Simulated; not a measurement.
# GdPd: which moments are parallel?

GdPd in the orthorhombic space group Cmcm. Collinear spins, PBEsol+U. Red arrows stand for moments up, blue ones for moments down; the arrows' direction in space is only a way to draw them. Other atoms are drawn small. Thin lines mark a cell that repeats in the calculation.

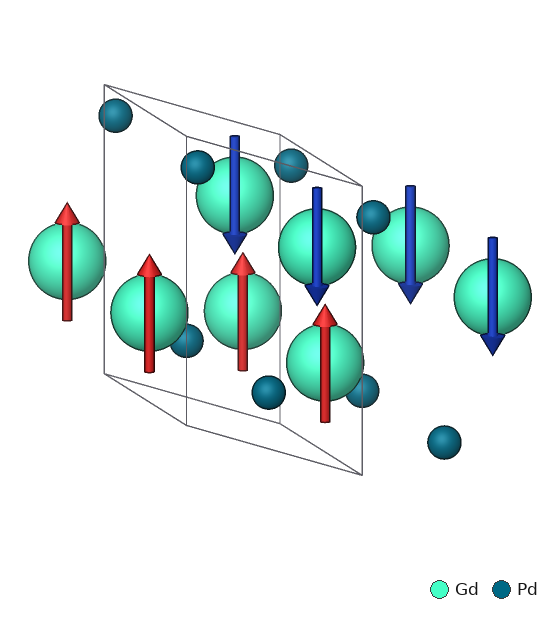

The Gd atoms carry 7.07 μB each, as the program attributes them to the atoms. Counted once each, as many moments point up as down, so the order is antiferromagnetic; the picture shows some atoms more than once. Seen from any one Gd atom, of the 4 Gd at 3.73 Å, 2 are parallel and 2 antiparallel; all four Gd at 3.75 Å are antiparallel; both Gd at 4.55 Å are parallel. One run doesn't tell whether another order has a lower energy.

Cost of the run (SCF, PBEsol+U, spin-polarised, GdPd, 4 atoms, k-mesh 10×10×8, cutoff 420 eV): 5.5 min of wall time on 2 threads of Arm Neoverse N1, shared host.
